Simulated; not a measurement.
# TmAu (Pm-3m): from the cell to its phonons, part 2 of 2

Aim: the vibrations of TmAu (Pm-3m), their spectra, and whether the structure is stable.

DFT LDA, scalar-relativistic, plane waves, PAW.

So far. Step 5 (The orders compared): The start carried on is the ferromagnetic one. Step 7 (Relaxing to small forces for the phonons): The forces vanish by symmetry and the pressure is 0.000 GPa, within the tolerances set. The cell now holds 21.16 Å³/atom. The relaxed cell has a = 3.485 Å (conventional setting).

In doubt: a part-filled 4f shell, where there is one, can sit in one of many states, so energies may not be the lowest and differences between runs may mislead; derivatives with an open 4f shell can jump between states, which bears on forces and vibrations.

## (8) Modes at Γ

The zone centre comes first: it holds the modes that light can see, as far as symmetry allows. No field response is asked, since the mesh shows no gap.

input.yaml reads:

```yaml
crystal:
  lattice:
    - [3.4848123057, 0.0, 0.0]
    - [0.0, 3.4848123057, 0.0]
    - [0.0, 0.0, 3.4848123057]
  atoms:
    - { symbol: Tm, position: [0.5, 0.5, 0.5], spin: 1.43 }
    - { symbol: Au, position: [0.0, 0.0, 0.0] }
kpoints:
  mp_grid: { grid: [12, 12, 12] }
hamiltonian:
  xc: lda
scf:
  occupations: { method: gaussian, width: 0.15 }
output:
  eigenvalues: true
  populations: true
magnetization:
  spin_polarized: true
phonons:
  method: dfpt
```

Run with:

```console
> dft run input.yaml --threads 8 --pin off --max-ram 14336MiB --backend cpu --events-out ev --progress --plain --runs-dir out
```

Numbers of over 12 decimals in the logs are rounded to 6 here.

The log of the run:

```text
[...]
Crystal: 2 atoms, lattice volume = 42.319 Å³
Basis set: ecut = 420 eV, 799 PW (Γ), exchange–correlation on 48×48×48 points (8 copies of the dense FFT grid, shifted against one another)
Bands: 27, of which v1, the nominal top of the filled ones, is band 21 counted from 1 (20 counted from 0)
Symmetry: 48 space group operations
[...]
k-points: 84 of 1728
[...]
Starting moments: Σ|m| = 1.43 μB on 1 of 2 sites
[...]
SCF 1 converged in 14 iterations: F = -25548.970661 eV  dr2 = 1.38e-8
[...]
a single point of the input's cell can leave the moments in the input for a lower state (scf.lower_state_search): this run first made a single point of its cell. This run's own SCFs start from the density of the state that the single point found, with the moments in the input. The single point stayed on the moments in the input.
k-points: 196 of 1728 (irreducible under 8 space group operations, time reversal used)
[...]
Stability of the state it starts from, as read at its close in the collinear treatment: not read negative (Ritz values of 1 − χ₀K, real part plus size of imaginary part, from 0.33 to 0.49, by its mixing steps under the symmetry group of the SCF that read it); its run was given moments
[...]
SCF iter   7: F=-25548.970661 eV  HF=-25548.970661 eV  |F-HF|=3.64e-12  |Δ(HF+E_count)|=  1.09e-11  Δρ=1.28e-7 (↑1.44e-8 ↓1.28e-7)  dr2=5.47e-12  dr2_m=1.48e-12  M=1.304 μB ∫|m|=1.310 μB  ethr=1.00e-12  ⟨swp⟩=6.1  Hψ=59394  notcnv=0
SCF 2 converged in 7 iterations: F = -25548.970661 eV  dr2 = 5.47e-12
DFPT response loops at Γ: preconditioner auto → Kerker (q_TF=auto, 2.725 Å⁻¹) (partly filled bands, converged f_vac=0.000); β = 1.00, the filter's whole step (`scf.mixing.beta` (0.30) is not read by the response loops under this deck's `scf.mixing.preconditioner`; to damp them name `kerker` or `kerker_dos`, under which they read `scf.mixing.beta`, and type it under 1.00, their step now; both keys bind the ground state too); Broyden in place of MSR1
SCF converged after 7 iterations
Magnetization: 1.3039 μB (21.6519 up, 20.3481 down)
Absolute magnetization: 1.3096 μB (∫|ρ↑−ρ↓|, with the PAW one-centre terms)
[...]
Per-site moments (μB) at R_I (Å): [(1.303906, 1.244899), (-0.00189647, 1.244899)]
Free energy (F): -25548.970661 eV
[...]
Internal energy: -25548.821950 eV  (E = F + TS)
E sigma→0 (E₀):  -25548.896305 eV
Entropy (-TS):   -0.148711 eV (-74.356 meV/atom)
Fermi energy:    17.187759 eV
[...]
--- Band table (eV; the first three rows and the last of 392) ---
  k-point 0 ↑: bands = [... 17 lower, 16.1266, 16.1266, 16.1266, 16.1819, 19.2758, 19.2758, 23.8087, 23.8087, ... 2 higher]
  k-point 1 ↑: bands = [... 17 lower, 16.1174, 16.1330, 16.1330, 16.1875, 19.2085, 19.2465, 22.6843, 22.6843, ... 2 higher]
  k-point 2 ↑: bands = [... 17 lower, 16.0923, 16.1513, 16.1513, 16.2033, 18.9660, 19.0233, 21.6889, 21.6889, ... 2 higher]
  k-point 195 ↓: bands = [... 17 lower, 16.9985, 16.9985, 16.9985, 17.1550, 17.1550, 17.1550, 18.4367, 25.3589, ... 2 higher]
--- Phonons (Γ-DFPT): 2 representative perturbations + reference, on 196 of 1728 k-points (Σ response iterations 6) ---
  k mesh reduced under 8 symmetry operations, with k and −k counted as one. Each operation leaves every solved perturbation unchanged. A smaller set is not used because it would not reduce the number of displacements times k-points to solve
  ASR residual: 1.251e-4 → 0.000e0 eV/Å²; symmetrization residual: 3.032e-5 eV/Å²
  ASR residual per site (eV/Å²): 1.25e-4 3.75e-6
  Γ frequencies (cm⁻¹): 0.00 0.00 0.00 99.00 99.00 99.00
  non-analytic LO–TO correction: not included (Born effective charges unavailable; polar crystals: no LO–TO splitting at Γ)
--- Löwdin populations: 2 sites ---
  site symbol       q [e]    m [muB]
     0     Tm     23.5000     1.3013
     1     Au     18.3925     0.0062
  spilling = 0.002559 (of n_electrons = 42.000000)
```

Wall time 22 s (8 threads of Intel Xeon Platinum 8488C (Sapphire Rapids), shared host); peak memory 1.4 GiB.

The column dr2 measures how far the density is from self-consistency, as an energy; F and HF (Harris–Foulkes) agree once it is small.

Numbers from this step:

| Item | Value |
| --- | --- |
| sum-rule residual before enforcement | 1.25e-4 eV/Å² |
| point group | m-3m |
| highest optical mode at the zone centre (no LO-TO term) | 99 cm⁻¹ |
| lowest optical zone-centre mode | 99 cm⁻¹ |

Patterns of degenerate modes are one choice out of their space. Modes at Γ, with each element's share of the kinetic energy:

| mode | frequency (cm⁻¹) | symmetry | Tm % | Au % |
| --- | --- | --- | --- | --- |
| 1 | 0.0 | acoustic | 46 | 54 |
| 2 | 0.0 | acoustic | 46 | 54 |
| 3 | 0.0 | acoustic | 46 | 54 |
| 4 | 99.0 | T1u | 54 | 46 |
| 5 | 99.0 | T1u | 54 | 46 |
| 6 | 99.0 | T1u | 54 | 46 |

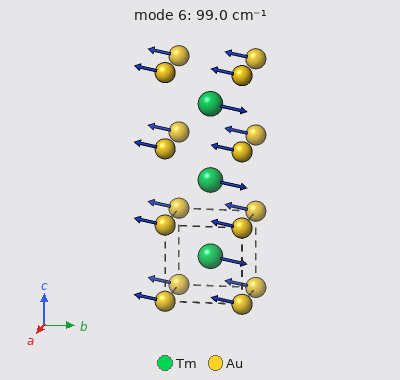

Displacement patterns of mode 6 at Γ; arrows are exaggerated. 1×1×3 cells are drawn. Some periodic images of atoms are drawn too.

Before it was imposed, the acoustic sum rule was missed by 1.3e-4 eV/Å². Small misses are needed for a sound result but don't prove that mesh and cutoff are converged. The lowest optical mode is real, 99.0 cm⁻¹.

## (9) Response at finite wavevector

Stability and thermal properties need the whole zone. Linear response on a 4×4×4 q mesh gives force constants as far as a supercell of that size would.

input.yaml: that of step 8 with these lines changed.

```diff
@@ -21 +21,8 @@
   method: dfpt
+  qmesh: [4, 4, 4]
+  temperatures: { t_max: 1000, t_step: 50 }
+  qpath:
+    path:
+      - [[0.0, 0.0, 0.0], [0.0, 0.5, 0.0], [0.5, 0.5, 0.0], [0.0, 0.0, 0.0], [0.5, 0.5, 0.5], [0.0, 0.5, 0.0]]
+      - [[0.5, 0.5, 0.5], [0.5, 0.5, 0.0]]
+    npoints: 10
```

The log of the run:

```text
[...]
Crystal: 2 atoms, lattice volume = 42.319 Å³
Basis set: ecut = 420 eV, 799 PW (Γ), exchange–correlation on 48×48×48 points (8 copies of the dense FFT grid, shifted against one another)
Bands: 27, of which v1, the nominal top of the filled ones, is band 21 counted from 1 (20 counted from 0)
Symmetry: 48 space group operations
[...]
k-points: 84 of 1728
[...]
Starting moments: Σ|m| = 1.43 μB on 1 of 2 sites
[...]
SCF 1 converged in 14 iterations: F = -25548.970661 eV  dr2 = 1.38e-8
[...]
SCF iter   6: F=-25548.970661 eV  HF=-25548.970661 eV  |F-HF|=7.28e-12  |Δ(HF+E_count)|=  7.28e-12  Δρ=1.68e-7 (↑2.33e-8 ↓1.68e-7)  dr2=7.95e-12  dr2_m=2.36e-12  M=1.304 μB ∫|m|=1.310 μB  ethr=1.00e-12  ⟨swp⟩=6.7  Hψ=27761  notcnv=0
SCF 2 converged in 6 iterations: F = -25548.970661 eV  dr2 = 7.95e-12
[...]
SCF iter   4: F=-25548.970661 eV  HF=-25548.970661 eV  |F-HF|=1.09e-11  |Δ(HF+E_count)|=  7.28e-12  Δρ=1.42e-7 (↑1.69e-8 ↓1.42e-7)  dr2=6.38e-12  dr2_m=1.72e-12  M=1.304 μB ∫|m|=1.310 μB  ethr=1.00e-12  ⟨swp⟩=4.0  Hψ=17560  notcnv=0
SCF 3 converged in 4 iterations: F = -25548.970661 eV  dr2 = 6.38e-12
phonons: the bands overlap, so this run is a metal and interpolates without the dipole-dipole term. If the crystal is really an insulator or semiconductor, its LO-TO splitting is missing
NSCF: frozen V_eff on 84 k-points
[...]
DFPT response loops at q = (0, 0, 0) (fractional): preconditioner auto → Kerker (q_TF=auto, 2.725 Å⁻¹) (partly filled bands, converged f_vac=0.000); β = 1.00, the filter's whole step (`scf.mixing.beta` (0.30) is not read by the response loops under this deck's `scf.mixing.preconditioner`; to damp them name `kerker` or `kerker_dos`, under which they read `scf.mixing.beta`, and type it under 1.00, their step now; both keys bind the ground state too); Broyden in place of MSR1
[...]
SCF converged after 6 iterations
Magnetization: 1.3039 μB (21.6519 up, 20.3481 down)
Absolute magnetization: 1.3096 μB (∫|ρ↑−ρ↓|, with the PAW one-centre terms)
[...]
Per-site moments (μB) at R_I (Å): [(1.303905, 1.244899), (-0.00189648, 1.244899)]
Free energy (F): -25548.970661 eV
[...]
Internal energy: -25548.821950 eV  (E = F + TS)
E sigma→0 (E₀):  -25548.896305 eV
Entropy (-TS):   -0.148711 eV (-74.355 meV/atom)
Fermi energy:    17.187758 eV
[...]
--- Band table (eV; the first three rows and the last of 168) ---
  k-point 0 ↑: bands = [... 17 lower, 16.1266, 16.1266, 16.1266, 16.1819, 19.2758, 19.2758, 23.8087, 23.8087, ... 2 higher]
  k-point 1 ↑: bands = [... 17 lower, 16.1174, 16.1330, 16.1330, 16.1875, 19.2085, 19.2465, 22.6843, 22.6843, ... 2 higher]
  k-point 2 ↑: bands = [... 17 lower, 16.0923, 16.1513, 16.1513, 16.2033, 18.9660, 19.0233, 21.6889, 21.6889, ... 2 higher]
  k-point 83 ↓: bands = [... 17 lower, 16.9985, 16.9985, 16.9985, 17.1550, 17.1550, 17.1550, 18.4367, 25.3589, ... 2 higher]
--- Phonons (Γ-DFPT): 2 representative perturbations + reference (Σ response iterations 6) ---
  ASR residual: 1.486e-4 → 0.000e0 eV/Å²; symmetrization residual: 6.016e-6 eV/Å²
  ASR residual per site (eV/Å²): 1.49e-4 8.92e-5
  Γ frequencies (cm⁻¹): 0.00 0.00 0.00 99.00 99.00 99.00
--- Phonons (arbitrary-q DFPT): 10 irreducible q on the 4×4×4 mesh ---
  q = [0.0000, 0.0000, 0.0000] (star 1, of the zone-centre solve; hermiticity 3.67e-6, symmetrization 2.84e-11): -0.00 -0.00 -0.00 99.00 99.00 99.00
  q = [0.0000, 0.0000, 0.2500] (star 6, 4 solved perturbations in 1848 linear systems a pass and spin channel, the states on 588 of 1728 k-point pairs; hermiticity 5.68e-6, symmetrization 2.75e-12): 38.79 38.79 56.63 91.55 91.55 104.46
[...]
q = [0.0000, 0.2500, -0.5000] (star 12, 6 solved perturbations on 588 of 1728 k-point pairs; hermiticity 6.84e-6, symmetrization 1.44e-13): 42.87 52.11 64.62 72.13 101.79 119.00
[...]
sum rule: each row above includes the acoustic sum rule's correction from the zone centre's row sums; it moved no ω² by more than (0.49 cm⁻¹)²
  mesh force constants: q→R imaginary residual 2.72e-18; ASR residual 1.486e-4 → 0.000e0 eV/Å²; symmetrization residual 4.441e-15 eV/Å²
  interpolated dispersion: 62 rows × 6 modes
  density of states and harmonic sums: on the 20×20×20 q-mesh, interpolated from the force constants of a 4×4×4 supercell (no non-analytic term)
  largest difference from the sums on the solved wave vectors: F 1.53e-2 eV, S 1.93e-5 and C_V 4.01e-6 eV/K
  zero-point energy: 0.027998 eV/cell   skipped modes (ω ≤ 0): 3   left out of the sums: 6.25e-5 of the cell's modes: C_V's classical limit lies that fraction below 3 k_B per atom; for a crystal, a wire or a layer, F and S can be off by more, and a phonons.interpolated_qmesh denser along its periods is the remedy for the sampling
--- Löwdin populations: 2 sites ---
  site symbol       q [e]    m [muB]
     0     Tm     23.5000     1.3013
     1     Au     18.3925     0.0062
  spilling = 0.002559 (of n_electrons = 42.000000)
```

It took 8 min on 8 threads; peak memory 5.4 GiB; 55 min of CPU time.

This step gave:

| Item | Value |
| --- | --- |
| sum-rule residual before enforcement | 1.49e-4 eV/Å² |
| lowest frequency on the path | 0 cm⁻¹ |
| highest frequency on the path or at a solved wavevector | 120 cm⁻¹ |
| mean frequency | 75.3 cm⁻¹ |
| Debye temperature (second moment) | 149 K |
| logarithmic mean frequency | 69.7 cm⁻¹ |
| lowest mode on the q mesh (acoustic modes at Γ apart) | 28.41 cm⁻¹ |
| zero-point energy per atom | 14 meV |
| heat capacity at 300 K | 24.64 J/(mol atoms K) |
| vibrational entropy at 300 K | 52.44 J/(mol atoms K) |

Frequencies (cm⁻¹) solved at each irreducible wavevector; negative means imaginary. Frequencies by wavevector, by row:

| q in reciprocal lattice units | star | mode 1 | mode 2 | mode 3 | mode 4 | mode 5 | mode 6 |
| --- | --- | --- | --- | --- | --- | --- | --- |
| 0 0 0 | 1 | 0 | 0 | 0 | 99 | 99 | 99 |
| 0 0 0.25 | 6 | 38.8 | 38.8 | 56.6 | 91.5 | 91.5 | 104.5 |
| 0 0 -0.5 | 3 | 67.4 | 67.4 | 70.9 | 71.8 | 71.8 | 119.1 |
| 0 0.25 0.25 | 12 | 29.4 | 49.7 | 68.7 | 84.7 | 97.4 | 106.8 |
| 0 0.25 -0.5 | 12 | 42.9 | 52.1 | 64.6 | 72.1 | 101.8 | 119 |
| 0 -0.5 -0.5 | 3 | 28.4 | 28.4 | 62.4 | 70.9 | 120 | 120 |
| 0.25 0.25 0.25 | 8 | 49.2 | 49.2 | 58.9 | 98.9 | 101.2 | 101.2 |
| 0.25 0.25 -0.5 | 12 | 41.8 | 50.2 | 65.9 | 91.6 | 100.2 | 117.3 |
| 0.25 -0.5 -0.5 | 6 | 48 | 48 | 62.5 | 89.2 | 116 | 116 |
| -0.5 -0.5 -0.5 | 1 | 61.2 | 61.2 | 61.2 | 112.1 | 112.1 | 112.1 |

Interpolated from a 4×4×4 q mesh. The phonon branches at the labelled points (cm⁻¹):

| point | branch 1 | branch 2 | branch 3 | branch 4 | branch 5 | branch 6 |
| --- | --- | --- | --- | --- | --- | --- |
| Γ | 0 | 0 | 0 | 99 | 99 | 99 |
| X | 67 | 67 | 71 | 72 | 72 | 119 |
| M | 28 | 28 | 62 | 71 | 120 | 120 |
| Γ | 0 | 0 | 0 | 99 | 99 | 99 |
| R | 61 | 61 | 61 | 112 | 112 | 112 |
| X | 67 | 67 | 71 | 72 | 72 | 119 |
| jump to R | 61 | 61 | 61 | 112 | 112 | 112 |
| M | 28 | 28 | 62 | 71 | 120 | 120 |

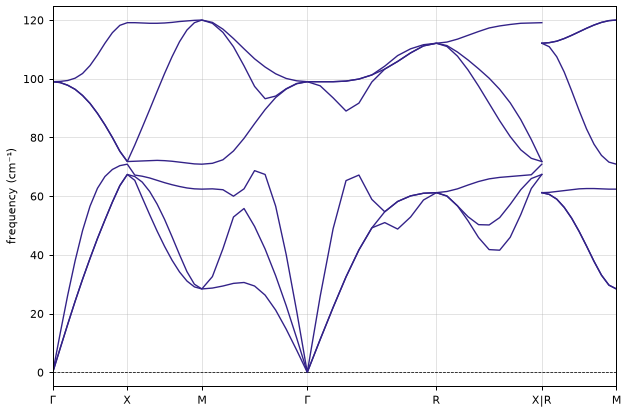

Phonon branches along the path.

The phonon density of states has structure finer than the step of the table below, so its rows give means over 10 cm⁻¹, whole bins alone (the curve runs from 0.5 to 120 cm⁻¹). Peaks (cm⁻¹: height): 41.5: 0.0861, 62.5: 0.205, 118.5: 0.129.

Tetrahedra on a 20×20×20 mesh, mean over bins of 1 cm-1. Interpolated from a 4×4×4 q mesh. The phonon density of states by wavenumber; means over each step:

| wavenumber (cm⁻¹) | phonon density of states (1/cm⁻¹/cell) |
| --- | --- |
| 10 | 0.00105 |
| 20 | 0.00489 |
| 30 | 0.0276 |
| 40 | 0.0657 |
| 50 | 0.0739 |
| 60 | 0.0987 |
| 70 | 0.0389 |
| 80 | 0.0403 |
| 90 | 0.0634 |
| 100 | 0.0606 |
| 110 | 0.0767 |

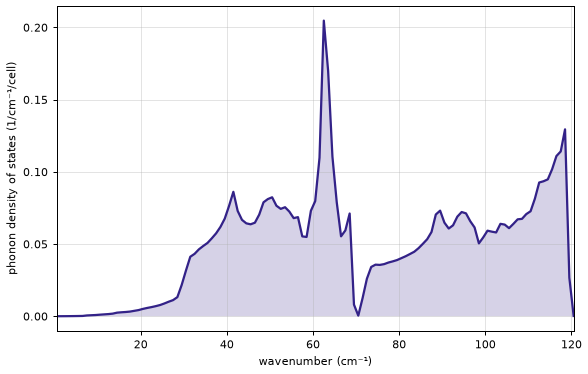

Phonon density of states against wavenumber.

The partial phonon density of states has structure finer than the step of the table below, so its rows give means over 10 cm⁻¹, whole bins alone (the curve runs from -10 to 133 cm⁻¹). Peaks (cm⁻¹: height): Au 63.0: 0.115, 92.7: 0.0180; Tm 41.4: 0.0207, 116.2: 0.0853.

Phonopy on the run's constants, 17x17x17 mesh, Gaussian sigma 2.0 cm-1. Interpolated from a 4×4×4 q mesh. Partial phonon density of states against wavenumber; means over each step; values in 1/cm⁻¹/cell:

| wavenumber (cm⁻¹) | Au | Tm |
| --- | --- | --- |
| 0 | 3.8e-5 | 3.3e-5 |
| 10 | 6.6e-4 | 5.4e-4 |
| 20 | 0.00303 | 0.00221 |
| 30 | 0.0194 | 0.00890 |
| 40 | 0.0457 | 0.0184 |
| 50 | 0.0565 | 0.0162 |
| 60 | 0.0821 | 0.0117 |
| 70 | 0.0339 | 0.0126 |
| 80 | 0.00859 | 0.0313 |
| 90 | 0.0160 | 0.0465 |
| 100 | 0.0149 | 0.0459 |
| 110 | 0.0124 | 0.0641 |
| 120 | 0.00665 | 0.0417 |

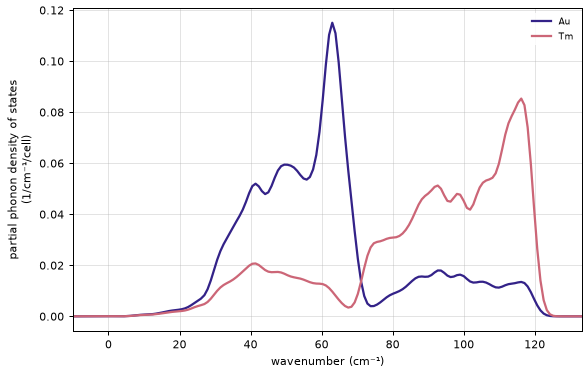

Partial phonon density of states against wavenumber.

Second derivatives of the energy by pair, one row for each kind of neighbour of each atom listed. Each entry sums the pair over the periodic images of the supercell that the q mesh stands for, and in a polar crystal it holds the long-range dipole part too. Force constants by pair, by row:

| atom | neighbour | distance (Å) | third of the trace (eV/Å²) | along the pair's line (eV/Å²) |
| --- | --- | --- | --- | --- |
| Tm1 | itself | 0 | 5.355 | – |
| Tm1 | Au | 3.018 | -0.3816 | -1.276 |
| Tm1 | Tm | 3.485 | -0.3063 | -1.11 |
| Tm1 | Tm | 4.928 | 0.0075 | -0.0524 |
| Tm1 | Au | 5.779 | -0.0083 | -0.0135 |
| Tm1 | Tm | 6.036 | -0.0396 | -0.1182 |
| Tm1 | Tm | 6.97 | 0.0214 | 0.1384 |
| Au2 | itself | 0 | 3.071 | – |
| Au2 | Tm | 3.018 | -0.3816 | -1.276 |
| Au2 | Au | 3.485 | 0.0673 | 0.0419 |
| Au2 | Au | 4.928 | -0.0045 | -0.0139 |
| Au2 | Tm | 5.779 | -0.0083 | -0.0135 |
| Au2 | Au | 6.036 | -0.0194 | -0.075 |
| Au2 | Au | 6.97 | -0.0093 | -0.0092 |

Harmonic thermodynamic functions per atom, from the density of states. Interpolated from a 4×4×4 q mesh. Thermodynamic functions, by row:

| T (K) | F_vib (meV/atom) | S (J/mol-atom/K) | C_V (J/mol-atom/K) |
| --- | --- | --- | --- |
| 0 | 14 | 0 | 0 |
| 50 | 11.69 | 12.28 | 16.98 |
| 100 | 1.47 | 26.21 | 22.42 |
| 200 | -35.01 | 42.52 | 24.27 |
| 300 | -84.56 | 52.44 | 24.64 |
| 400 | -142.8 | 59.55 | 24.77 |
| 500 | -207.5 | 65.09 | 24.83 |
| 600 | -277.3 | 69.62 | 24.86 |
| 700 | -351.5 | 73.45 | 24.89 |
| 800 | -429.4 | 76.78 | 24.9 |
| 900 | -510.5 | 79.71 | 24.91 |
| 1000 | -594.5 | 82.33 | 24.91 |

Harmonic mean-square displacement, third of the trace. Interpolated from a 4×4×4 q mesh. Mean square displacements, by row:

| T (K) | Tm1 U_eq (Å²) | Au2 U_eq (Å²) |
| --- | --- | --- |
| 0 | 0.0013 | 0.00158 |
| 100 | 0.00329 | 0.00494 |
| 300 | 0.00925 | 0.01427 |
| 600 | 0.01839 | 0.02843 |

Symmetry leaves 10 wavevectors to solve. The lowest mode among them, the acoustic zeros apart, lies at q = (0, -0.5, -0.5) and is real, 28.4 cm⁻¹.

## (10) Summary of results

```
space group after relaxation (within 0.01 Å)            : Pm-3m
volume per atom                                         : 21.2 Å³
electronic character                                    : no gap on this mesh
highest optical mode at the zone centre (no LO-TO term) : 99.0 cm⁻¹
lowest optical zone-centre mode                         : 99.0 cm⁻¹
lowest mode on the q mesh (acoustic modes at Γ apart)   : 28.4 cm⁻¹
highest frequency on the path or at a solved wavevector : 120 cm⁻¹
zero-point energy per atom                              : 14 meV
heat capacity at 300 K                                  : 24.6 J/(mol atoms K)
vibrational entropy at 300 K                            : 52.4 J/(mol atoms K)
Debye temperature (second moment)                       : 149 K
imaginary modes on the 4×4×4 q mesh                     : none
net magnetic moment of the cell as run                  : 1.30 μB
```

**Reading.** The structure is a minimum as far as tested: no mode is imaginary at the 10 irreducible wavevectors of the 4×4×4 mesh, and the softest away from the acoustic zeros lies at 28 cm⁻¹. The optical modes at Γ form one degenerate level at 99 cm⁻¹. The magnetic start carried on was not the lowest tried: another (antiferromagnetic, q = (0, 0, 0.5)) ended 2.8 meV/atom lower in single points. The magnetic state is the one that the run reached from its starting moments; a lower one was not ruled out. With no gap, or one that is small against the smearing, the frequencies hang on the k mesh and the smearing, most of all near Kohn anomalies. The 4f shell is treated without a U, so valence and screening may be off. Spin-orbit coupling is left out, which can matter for the heavy elements here. These are harmonic frequencies at zero temperature: anharmonic shifts, linewidths and thermal expansion are left out.

[Logs are printed without paths, hosts, clocks, repeated set-up lines and the standing remarks that a program may print on its own settings, such as how far it seeks lower states.]

[Hosts, paths, dates, database ids (printed as entryN), source tags and the programs' standing remarks are cut or masked in the printed files.]
